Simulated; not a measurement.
# AlN: a point defect seen from the nuclei (Te on an N site), part 3 of 3

Wanted: the field gradients around Te on an N site in AlN, cell charge +1, before and after the neighbours move. The cell is a supercell built from a structure deposited in the COD (the entry's cell lengths or inner coordinates differ somewhat from later room-temperature determinations). Planned: a single point, then a relaxation, then a check of grid with shift with symmetry.

DFT, PBE, plane-wave PAW, default files, scalar-relativistic, as far as a step names no other. The steps go on from the part before.

## Step 4: A check on settings: kpoints.mp_grid.grid = [5, 5, 2], kpoints.mp_grid.shift = [0.5, 0.5, 0.5], crystal.symmetry = detect: false

The COD entry's cell or inner coordinates are ideal or old and differ from later refinements, so a difference from it is no clean test against experiment.

input.yaml reads:

```yaml
crystal:
  lattice:
    - [6.226, 0.0, 0.0]
    - [-3.113, 5.391874164, 0.0]
    - [0.0, 0.0, 9.962]
  atoms:
    - { symbol: Al, position: [0.1666666666, 0.3333333334, 0.0] }
    - { symbol: Al, position: [0.1666666666, 0.3333333334, 0.5] }
    - { symbol: Al, position: [0.1666666666, 0.8333333334, 0.0] }
    - { symbol: Al, position: [0.1666666666, 0.8333333334, 0.5] }
    - { symbol: Al, position: [0.6666666666, 0.3333333334, 0.0] }
    - { symbol: Al, position: [0.6666666666, 0.3333333334, 0.5] }
    - { symbol: Al, position: [0.6666666666, 0.8333333334, 0.0] }
    - { symbol: Al, position: [0.6666666666, 0.8333333334, 0.5] }
    - { symbol: Al, position: [0.3333333334, 0.1666666666, 0.25] }
    - { symbol: Al, position: [0.3333333334, 0.1666666666, 0.75] }
    - { symbol: Al, position: [0.3333333334, 0.6666666666, 0.25] }
    - { symbol: Al, position: [0.3333333334, 0.6666666666, 0.75] }
    - { symbol: Al, position: [0.8333333334, 0.1666666666, 0.25] }
    - { symbol: Al, position: [0.8333333334, 0.1666666666, 0.75] }
    - { symbol: Al, position: [0.8333333334, 0.6666666666, 0.25] }
    - { symbol: Al, position: [0.8333333334, 0.6666666666, 0.75] }
    - { symbol: Te, position: [0.1666666666, 0.3333333334, 0.19] }
    - { symbol: "N", position: [0.1666666666, 0.3333333334, 0.69] }
    - { symbol: "N", position: [0.1666666666, 0.8333333334, 0.19] }
    - { symbol: "N", position: [0.1666666666, 0.8333333334, 0.69] }
    - { symbol: "N", position: [0.6666666666, 0.3333333334, 0.19] }
    - { symbol: "N", position: [0.6666666666, 0.3333333334, 0.69] }
    - { symbol: "N", position: [0.6666666666, 0.8333333334, 0.19] }
    - { symbol: "N", position: [0.6666666666, 0.8333333334, 0.69] }
    - { symbol: "N", position: [0.3333333334, 0.1666666666, 0.44] }
    - { symbol: "N", position: [0.3333333334, 0.1666666666, 0.94] }
    - { symbol: "N", position: [0.3333333334, 0.6666666666, 0.44] }
    - { symbol: "N", position: [0.3333333334, 0.6666666666, 0.94] }
    - { symbol: "N", position: [0.8333333334, 0.1666666666, 0.44] }
    - { symbol: "N", position: [0.8333333334, 0.1666666666, 0.94] }
    - { symbol: "N", position: [0.8333333334, 0.6666666666, 0.44] }
    - { symbol: "N", position: [0.8333333334, 0.6666666666, 0.94] }
  symmetry: { detect: false }
total_charge: 1
kpoints:
  mp_grid: { grid: [5, 5, 2], shift: [0.5, 0.5, 0.5] }
scf:
  occupations: { method: fermi_dirac, width: 0.01 }
hamiltonian:
  xc: pbe
  pseudopotentials: { kind: paw }
output:
  forces: true
  stress: true
  populations: true
  efg:
    quadrupole_moments_barn: { Al: 0.1466, "N": 0.02044 }
    contact_densities: true
```

Run with:

```sh
$ dft run input.yaml --threads 1 --pin off --max-ram 3072MiB --backend cpu --events-out ev --progress --plain --runs-dir out
```

The log of the run:

```text
Warning: RAYON_NUM_THREADS=1 ignored (pool sized by the plan → 1); use --threads N
Te: output.efg is read without spin–orbit coupling, which moves field gradients at and beside such atoms by some per cent and up to a factor of two; PAW files take it under magnetization.noncollinear and magnetization.spin_orbit
Engine: dft, aarch64-unknown-linux-gnu
Pseudopotentials: kind: paw
Pseudopotential: Al, paw, valence charge 3, recommended cutoff 420 eV (normal), Al.paw
Pseudopotential: Te, paw, valence charge 16, recommended cutoff 420 eV (normal), Te.paw
Pseudopotential: N, paw, valence charge 5, recommended cutoff 420 eV (normal), N.paw
Functional definition: PBE
  parameter kappa = 0.804
  parameter beta = 0.06672455060314922
  exchange = pbe_x(kappa = kappa, mu = beta*pi^2/3)
  correlation = pbe_c(beta = beta)
Crystal: 32 atoms, lattice volume = 334.422 Å³
Basis set: ecut = 420 eV, 6537 PW (Γ), exchange–correlation on 90×90×144 points (8 copies of the dense FFT grid, shifted against one another)
Bands: 101, of which v1, the nominal top of the filled ones, is band 69 counted from 1 (68 counted from 0)
Symmetry: 1 space group operations
k-points: 25 of 50 (time reversal used)
Non-local potential: Al, projectors of the file, l = 0: 2, l = 1: 2, l = 2: 1
Non-local potential: Te, projectors of the file, l = 0: 2, l = 1: 2, l = 2: 2, l = 3: 2
Non-local potential: N, projectors of the file, l = 0: 2, l = 1: 2, l = 2: 1
PAW form: soft (Blöchl's): semilocal exchange-correlation on the pseudo side does not see the compensation charge
PAW one-centre angular grid: Al, 110 points (default); XC on 64 Gauss nodes
PAW one-centre angular grid: Te, 590 points (default); XC on 64 Gauss nodes
PAW one-centre angular grid: N, 110 points (default); XC on 64 Gauss nodes
Initial density: superposition of atomic densities (neutral atoms scaled as one to the charged cell's electrons: chi_scale 0, normalization atom), corrected by the library's trained network
Initial wavefunctions: pseudopotential atomic-orbital guess
Functional: x = pbe(κ = 0.804, μ = 0.2195149727645171), c = pbe(β = 0.06672455060314922)
SCF iter   1: F=—  HF=-21369.645025 eV  |F-HF|=—  |Δ(HF+E_count)|=         —  Δρ=1.20e-2  dr2=8.10e-1  ethr=1.77e-3  ⟨swp⟩=7.0  Hψ=12596  notcnv=0  defer=284
preconditioner: auto → Resta (q_TF=auto, 2.354 Å⁻¹)  ε∞=4.1  [insulator: Δε(μ)=4.050 eV  Ē_g=13.071 eV  σ=0.010 eV  W_gap=1.00  n_scr=72 (ndim 8)  ℏωp=23.0 eV  f_vac=0.000  D(μ)=0.00/eV (n_scr^D=0)  ε∞_Penn≈4.1]
SCF iter   2: F=—  HF=-21369.431115 eV  |F-HF|=—  |Δ(HF+E_count)|=   2.14e-1  Δρ=4.22e-3  dr2=1.09e-1  ethr=5.87e-4  ⟨swp⟩=3.5  Hψ=4517  notcnv=0  defer=666
SCF iter   3: F=—  HF=-21369.399440 eV  |F-HF|=—  |Δ(HF+E_count)|=   3.17e-2  Δρ=1.99e-3  dr2=2.45e-2  ethr=7.91e-5  ⟨swp⟩=3.8  Hψ=3522  notcnv=0  defer=666
SCF iter   4: F=—  HF=-21369.391095 eV  |F-HF|=—  |Δ(HF+E_count)|=   8.34e-3  Δρ=4.26e-4  dr2=5.84e-4  ethr=1.77e-5  ⟨swp⟩=3.0  Hψ=4400  notcnv=0  defer=682
SCF iter   5: F=—  HF=-21369.391065 eV  |F-HF|=—  |Δ(HF+E_count)|=   3.04e-5  Δρ=1.73e-4  dr2=8.98e-5  ethr=4.23e-7  ⟨swp⟩=2.0  Hψ=3467  notcnv=0  defer=682
SCF iter   6: F=—  HF=-21369.389160 eV  |F-HF|=—  |Δ(HF+E_count)|=   1.90e-3  Δρ=6.52e-5  dr2=1.39e-5  ethr=6.51e-8  ⟨swp⟩=2.0  Hψ=3401  notcnv=0  defer=682
SCF iter   7: F=—  HF=-21369.389159 eV  |F-HF|=—  |Δ(HF+E_count)|=   8.35e-7  Δρ=1.45e-5  dr2=6.35e-7  ethr=1.01e-8  ⟨swp⟩=2.0  Hψ=3176  notcnv=0  defer=682
SCF iter   8: F=-21369.389160 eV  HF=-21369.389160 eV  |F-HF|=3.33e-8  |Δ(HF+E_count)|=   3.39e-7  Δρ=5.41e-6  dr2=9.12e-8  ethr=7.25e-11  ⟨swp⟩=18.4  Hψ=18690  notcnv=0
SCF 1 converged in 8 iterations: F = -21369.389160 eV  dr2 = 9.12e-8
SCF converged after 8 iterations
Free energy (F): -21369.389160 eV
Harris-Foulkes:  -21369.389160 eV  (|F-HF|=3.33e-8)
Internal energy: -21369.389160 eV  (E = F + TS)
E sigma→0 (E₀):  -21369.389160 eV
Fermi energy:    9.942662 eV
--- Per-component energies (eV) ---
  E_band       = 54.380380
  E_kinetic    = 2624.485631
  E_local      = -5000.198691  (includes V_loc(G=0)·N_el)
  E_nonlocal   = 542.959560
  E_hartree    = 2190.787914
  E_xc         = -1699.511295
  E_vxc        = -1762.420853  (∫ρ·V_xc dr)
  E_paw        = -14059.249354  (= ΣΔE_a)
  E_vpaw       = -732.024100  (= ΣTr[D̂ρ^β])
  E_aug_tail   = 0.001263  (compensation charges beyond the density's cutoff)
  E_ewald      = -5968.664188
  E_smearing   = -0.000000  (= −TS)
  E_closure    = 0.000000  (closes the sum)
  E_deformation_potential = 18.203879  (in the stress; not in F)
  Σ components = -21369.389160   (vs F -21369.389160, Δ=0.00e0)
--- Forces (eV/Å), atoms counted from 1 ---
  atom   1  Al     0.00001121    -0.00000313   -22.51786379
  atom   2  Al     0.00001912    -0.00001921     1.18699199
  atom   3  Al    -0.11360686    -0.06562263    -0.76038989
  atom   4  Al    -0.16163366    -0.09335185     0.25008668
  atom   5  Al     0.00002372     0.13118503    -0.76039353
  atom   6  Al     0.00002576     0.18664436     0.25008666
  atom   7  Al     0.11364577    -0.06561767    -0.76033487
  atom   8  Al     0.16167598    -0.09334652     0.25007335
  atom   9  Al    18.01196614   -10.39921204     7.10308055
  atom  10  Al    -0.01419480     0.00820355    -0.48626939
  atom  11  Al     0.00014038    20.79853892     7.10302491
  atom  12  Al    -0.00001864    -0.01634590    -0.48627048
  atom  13  Al   -18.01199024   -10.39938812     7.10302249
  atom  14  Al     0.01415420     0.00820163    -0.48626684
  atom  15  Al    -0.00006429     0.00004252     0.38429838
  atom  16  Al    -0.00002066     0.00002024    -0.34793549
  atom  17  Te    -0.00003908     0.00001580     0.99813630
  atom  18  N      0.00002290    -0.00002029     0.16195105
  atom  19  N      0.01405002     0.00808542     0.08253552
  atom  20  N      0.05505763     0.03175355     0.17365572
  atom  21  N      0.00002581    -0.01621322     0.08253535
  atom  22  N      0.00002429    -0.06356679     0.17365703
  atom  23  N     -0.01412191     0.00815687     0.08260357
  atom  24  N     -0.05501074     0.03175454     0.17365506
  atom  25  N     -0.13588140     0.07845623    -0.43157489
  atom  26  N     -0.12135131     0.07006338     0.68835772
  atom  27  N     -0.00002529    -0.15688102    -0.43159696
  atom  28  N     -0.00002146    -0.14009858     0.68839213
  atom  29  N      0.13584860     0.07846643    -0.43159433
  atom  30  N      0.12131793     0.07006885     0.68837652
  atom  31  N     -0.00001443     0.00001396    -0.24618524
  atom  32  N     -0.00001528     0.00001582     0.52181175
  max |Σ_I F_I| component: 3.43e-4 eV/Å
--- Stress (GPa, compression-positive) ---
       32.881955       0.001112       0.000049
        0.001112      32.883239      -0.000028
        0.000049      -0.000032      34.277430
  P = ⅓ Tr σ = 33.3475 GPa (333.475 kbar)
--- PAW observables at the nuclei: V_zz in 10²¹ V/m², potentials from the cell's mean, atoms counted from 1 ---
  atom   1  Al V_zz =    -3.013137   η = 0.0001   by run symmetry: not_imposed   C_q = -10.6809 MHz
            electrostatic potential = -1232.578096 V   contact ρ = 10084.236568 e/Å³
  atom   2  Al V_zz =    +0.037442   η = 0.0029   by run symmetry: not_imposed   C_q = +0.1327 MHz
            electrostatic potential = -1232.704444 V   contact ρ = 10081.590484 e/Å³
  atom   3  Al V_zz =    +0.521434   η = 0.2631   by run symmetry: not_imposed   C_q = +1.8484 MHz
            electrostatic potential = -1232.572756 V   contact ρ = 10081.430635 e/Å³
  atom   4  Al V_zz =    -0.142867   η = 0.2107   by run symmetry: not_imposed   C_q = -0.5064 MHz
            electrostatic potential = -1232.730917 V   contact ρ = 10081.400021 e/Å³
  atom   5  Al V_zz =    +0.521434   η = 0.2631   by run symmetry: not_imposed   C_q = +1.8484 MHz
            electrostatic potential = -1232.572753 V   contact ρ = 10081.430636 e/Å³
  atom   6  Al V_zz =    -0.142868   η = 0.2105   by run symmetry: not_imposed   C_q = -0.5064 MHz
            electrostatic potential = -1232.730916 V   contact ρ = 10081.400022 e/Å³
  atom   7  Al V_zz =    +0.521379   η = 0.2628   by run symmetry: not_imposed   C_q = +1.8482 MHz
            electrostatic potential = -1232.572776 V   contact ρ = 10081.430621 e/Å³
  atom   8  Al V_zz =    -0.142824   η = 0.2099   by run symmetry: not_imposed   C_q = -0.5063 MHz
            electrostatic potential = -1232.730918 V   contact ρ = 10081.400023 e/Å³
  atom   9  Al V_zz =    -3.484895   η = 0.0534   by run symmetry: not_imposed   C_q = -12.3532 MHz
            electrostatic potential = -1232.372695 V   contact ρ = 10084.371377 e/Å³
  atom  10  Al V_zz =    +0.643146   η = 0.0040   by run symmetry: not_imposed   C_q = +2.2798 MHz
            electrostatic potential = -1232.906218 V   contact ρ = 10081.426494 e/Å³
  atom  11  Al V_zz =    -3.485222   η = 0.0534   by run symmetry: not_imposed   C_q = -12.3543 MHz
            electrostatic potential = -1232.372687 V   contact ρ = 10084.371186 e/Å³
  atom  12  Al V_zz =    +0.643146   η = 0.0042   by run symmetry: not_imposed   C_q = +2.2798 MHz
            electrostatic potential = -1232.906217 V   contact ρ = 10081.426496 e/Å³
  atom  13  Al V_zz =    -3.485226   η = 0.0534   by run symmetry: not_imposed   C_q = -12.3543 MHz
            electrostatic potential = -1232.372689 V   contact ρ = 10084.371194 e/Å³
  atom  14  Al V_zz =    +0.643146   η = 0.0043   by run symmetry: not_imposed   C_q = +2.2798 MHz
            electrostatic potential = -1232.906220 V   contact ρ = 10081.426495 e/Å³
  atom  15  Al V_zz =    -0.140781   η = 0.0005   by run symmetry: not_imposed   C_q = -0.4990 MHz
            electrostatic potential = -1232.392003 V   contact ρ = 10081.458794 e/Å³
  atom  16  Al V_zz =    +0.434637   η = 0.0003   by run symmetry: not_imposed   C_q = +1.5407 MHz
            electrostatic potential = -1232.965988 V   contact ρ = 10081.419721 e/Å³
  atom  17  Te V_zz =    -1.928415   η = 0.0042   by run symmetry: not_imposed
            electrostatic potential = -8647.231899 V   contact ρ = 1468731.952705 e/Å³
  atom  18  N  V_zz =    +0.233421   η = 0.0008   by run symmetry: not_imposed   C_q = +0.1154 MHz
            electrostatic potential = -518.258707 V   contact ρ = 1412.623600 e/Å³
  atom  19  N  V_zz =    +0.830751   η = 0.5035   by run symmetry: not_imposed   C_q = +0.4106 MHz
            electrostatic potential = -517.501286 V   contact ρ = 1412.751009 e/Å³
  atom  20  N  V_zz =    +0.251400   η = 0.2147   by run symmetry: not_imposed   C_q = +0.1243 MHz
            electrostatic potential = -518.263922 V   contact ρ = 1412.637868 e/Å³
  atom  21  N  V_zz =    +0.830748   η = 0.5035   by run symmetry: not_imposed   C_q = +0.4106 MHz
            electrostatic potential = -517.501255 V   contact ρ = 1412.751005 e/Å³
  atom  22  N  V_zz =    +0.251400   η = 0.2146   by run symmetry: not_imposed   C_q = +0.1243 MHz
            electrostatic potential = -518.263908 V   contact ρ = 1412.637866 e/Å³
  atom  23  N  V_zz =    +0.829446   η = 0.5044   by run symmetry: not_imposed   C_q = +0.4099 MHz
            electrostatic potential = -517.501388 V   contact ρ = 1412.750570 e/Å³
  atom  24  N  V_zz =    +0.251391   η = 0.2136   by run symmetry: not_imposed   C_q = +0.1242 MHz
            electrostatic potential = -518.263900 V   contact ρ = 1412.637864 e/Å³
  atom  25  N  V_zz =    +0.436893   η = 0.0090   by run symmetry: not_imposed   C_q = +0.2159 MHz
            electrostatic potential = -517.870990 V   contact ρ = 1412.730286 e/Å³
  atom  26  N  V_zz =    +0.383532   η = 0.4688   by run symmetry: not_imposed   C_q = +0.1896 MHz
            electrostatic potential = -517.843456 V   contact ρ = 1412.782423 e/Å³
  atom  27  N  V_zz =    +0.436835   η = 0.0094   by run symmetry: not_imposed   C_q = +0.2159 MHz
            electrostatic potential = -517.871004 V   contact ρ = 1412.730300 e/Å³
  atom  28  N  V_zz =    +0.383479   η = 0.4694   by run symmetry: not_imposed   C_q = +0.1895 MHz
            electrostatic potential = -517.843459 V   contact ρ = 1412.782427 e/Å³
  atom  29  N  V_zz =    +0.436814   η = 0.0094   by run symmetry: not_imposed   C_q = +0.2159 MHz
            electrostatic potential = -517.871020 V   contact ρ = 1412.730299 e/Å³
  atom  30  N  V_zz =    +0.383484   η = 0.4695   by run symmetry: not_imposed   C_q = +0.1895 MHz
            electrostatic potential = -517.843493 V   contact ρ = 1412.782433 e/Å³
  atom  31  N  V_zz =    -0.028317   η = 0.0056   by run symmetry: not_imposed   C_q = -0.0140 MHz
            electrostatic potential = -518.063877 V   contact ρ = 1412.636624 e/Å³
  atom  32  N  V_zz =    -0.064427   η = 0.0025   by run symmetry: not_imposed   C_q = -0.0318 MHz
            electrostatic potential = -518.036826 V   contact ρ = 1412.665582 e/Å³
--- Band table (eV; the first three rows and the last of 25) ---
  k-point 0: bands = ["-30.4811", "-30.4811", "-30.4754", "-30.2975", "-30.2975", "-7.9618", "-6.3867", "-5.8924", "-5.5984", "-5.4069", "-5.2460", "-4.9143", "-4.8692", "-4.8168", "-4.6627", "-4.6517", "-4.6344", "-4.4739", "-4.1565", "-4.1346", "-4.0872", "0.5392", "0.6991", "0.9672", "2.5374", "2.6811", "2.8024", "2.8575", "3.1182", "3.2229", "3.2395", "3.7679", "3.8729", "3.9487", "4.0032", "4.5507", "4.7803", "4.9051", "5.2200", "5.6121", "5.6430", "5.8011", "5.9071", "6.0247", "6.1126", "6.3850", "6.4446", "6.5145", "6.5375", "6.6536", "6.6961", "6.7333", "6.8026", "6.8660", "6.9043", "6.9402", "7.1859", "7.2471", "7.2662", "7.2867", "7.3725", "7.4217", "7.4798", "7.5310", "7.5573", "7.7021", "7.7715", "8.0782", "8.1454", "11.8779", "11.9682", "12.6278", "12.7640", "13.2000", "13.3021", "13.7311", "13.9904", "14.0497", "14.2749", "14.4273", "14.4776", "14.6034", "14.7314", "15.0273", "15.4960", "16.0126", "16.1933", "16.4712", "16.6570", "16.7521", "17.0361", "17.3259", "17.4475", "17.5729", "17.6813", "17.9814", "18.0825", "18.1988", "18.3004", "18.3306", "18.4592"]
[... 3 lines left out ...]
--- Löwdin populations: 32 sites ---
  site symbol       q [e]
     0     Al      2.0687
     1     Al      1.9093
     2     Al      1.9018
     3     Al      1.8778
     4     Al      1.9018
     5     Al      1.8778
     6     Al      1.9018
     7     Al      1.8778
     8     Al      2.0531
     9     Al      1.8824
    10     Al      2.0531
    11     Al      1.8824
    12     Al      2.0531
    13     Al      1.8824
    14     Al      1.9034
    15     Al      1.8824
    16     Te     15.7750
    17      N      6.0167
    18      N      6.0147
    19      N      6.0159
    20      N      6.0147
    21      N      6.0159
    22      N      6.0147
    23      N      6.0159
    24      N      6.0157
    25      N      6.0116
    26      N      6.0157
    27      N      6.0116
    28      N      6.0157
    29      N      6.0116
    30      N      6.0191
    31      N      6.0167
  spilling = 0.007896 (of n_electrons = 138.000000)
```

Wall time 2.4 min (1 thread of Arm Neoverse V1, shared host); peak memory 0.96 GiB.

At the end: gap on the mesh 3.52 eV, largest force 22.518 eV/Å, pressure 33.3 GPa.

What changed since step 2 (V_zz in 10²¹ V/m²; 10 of 16 rows, with the four largest changes of size):

| site | atoms | V_zz, PBE | V_zz, new settings | η, PBE | η, new settings |
| --- | --- | --- | --- | --- | --- |
| Te | 17 | -1.90 | -1.93 | 0.00 | 0.00 |
| Al1 | 1 | -3.01 | -3.01 | 0.00 | 0.00 |
| Al9 | 9, 11, 13 | -3.49 | -3.48 | 0.05 | 0.05 |
| N25 | 25, 27, 29 | 0.44 | 0.44 | 0.01 | 0.01 |
| N26 | 26, 28, 30 | 0.38 | 0.38 | 0.47 | 0.47 |
| Al2 | 2 | 0.037 | 0.037 | 0.00 | 0.00 |
| N19 | 19, 21, 23 | 0.83 | 0.83 | 0.51 | 0.50 |
| Al3 | 3, 5, 7 | 0.52 | 0.52 | 0.26 | 0.26 |
| Al15 | 15 | -0.14 | -0.14 | 0.00 | 0.00 |
| N20 | 20, 22, 24 | 0.25 | 0.25 | 0.22 | 0.21 |

The sizes of the gradients above 0.15 moved by 0.0 % in the median, 1.3 % at the site that moves most (small gradients counted from 0.15; Te, -1.904 to -1.928). The free energy stayed within 0.1 meV/atom.

## Step 5: Simulated spectra, from step 3

¹⁴N (I = 1, Q = 20.44 mb) in zero field: pure quadrupole lines, for atoms at rest. Strengths are squared matrix elements for a powder, against the strongest line of the same site.

| site | count | line (MHz) | strength |
| --- | --- | --- | --- |
| N26 | 3 | 0.285 | 1.00 |
| N26 | 3 | 0.644 | 1.00 |
| N26 | 3 | 0.930 | 1.00 |
| N19 | 3 | 0.531 | 1.00 |
| N19 | 3 | 0.847 | 1.00 |
| N19 | 3 | 1.38 | 1.00 |
| N25 | 3 | 0.291 | 1.00 |
| N25 | 3 | 0.302 | 1.00 |
| N25 | 3 | 0.592 | 1.00 |
| N20 | 3 | 0.207 | 1.00 |
| N20 | 3 | 0.240 | 1.00 |
| N20 | 3 | 0.447 | 1.00 |

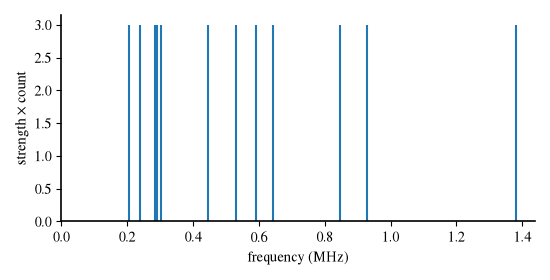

Stick spectrum of the ¹⁴N quadrupole resonances of the sites tabulated.

## Step 6: Summary of results

The summary covers parts 1 to 3.

| quantity | value |
| --- | --- |
| state (step 3) | gap on the mesh 1.87 eV, largest force 0.013 eV/Å, pressure 21.0 GPa |
| V_zz by site, step 3 (10²¹ V/m²) | Te 9.87, Al9 2.13, Al1 3.84, N26 -2.12, N19 -3.00, Al2 1.75, N25 -1.21, Al3 1.15, … |
| largest C_Q in size, step 3 | 13.6 MHz, ²⁷Al at Al1 |
| step 3 (ions relaxed) against step 2 | over a factor of two in the median, over a factor of two at the site that moves most (small gradients counted from 0.15; Al2, 0.037 to 1.75), with a change of sign at Te, Al1, Al9 and others |
| step 4 (kpoints.mp_grid.grid = [5, 5, 2], kpoints.mp_grid.shift = [0.5, 0.5, 0.5], crystal.symmetry = detect: false) against step 2, before relaxation | 0.0 % in the median, 1.3 % at the site that moves most (small gradients counted from 0.15; Te, -1.904 to -1.928) |

**Reading.** Site Te (4 Al at 2.32–2.41 Å) carries the largest gradient. The runs allow no spin. The relaxation kept the symmetry P3m1, so a distorted place of lower energy may have been missed. Relaxing moved atoms by up to 0.83 Å and single gradients by over a factor of two in size at the worst site (over a factor of two in the median) (gradients over 0.15 counted), so at some sites the starting positions were a poor guide. The highest ¹⁴N quadrupole line lies at 1.38 MHz, for nuclei at rest; thermal motion mostly lowers such lines a little. The defect repeats with the cell of 32 atoms, so it feels its images: sites between two images don't show the values beside a lone defect, and zeros or small values of η there can come from the images' arrangement. Al and N carry a gradient in the pure host already, so the values there aren't the defect's effect alone. The relaxation keeps the site symmetry 3m of the start, so the impurity can move only along its axis; a start off the site could end lower. A uniform background compensates the cell's charge. The cell keeps the host's lattice, where the PBE pressure is 21 GPa (in a charged cell this depends on the convention for the mean potential). The gap, too, lacks spin–orbit coupling.

The gaps are Kohn-Sham values of a semilocal functional, not quasiparticle or optical gaps. Such gaps usually fall short of the measured ones; spin-orbit coupling, left out here, narrows gaps with Te, so the two errors partly cancel.
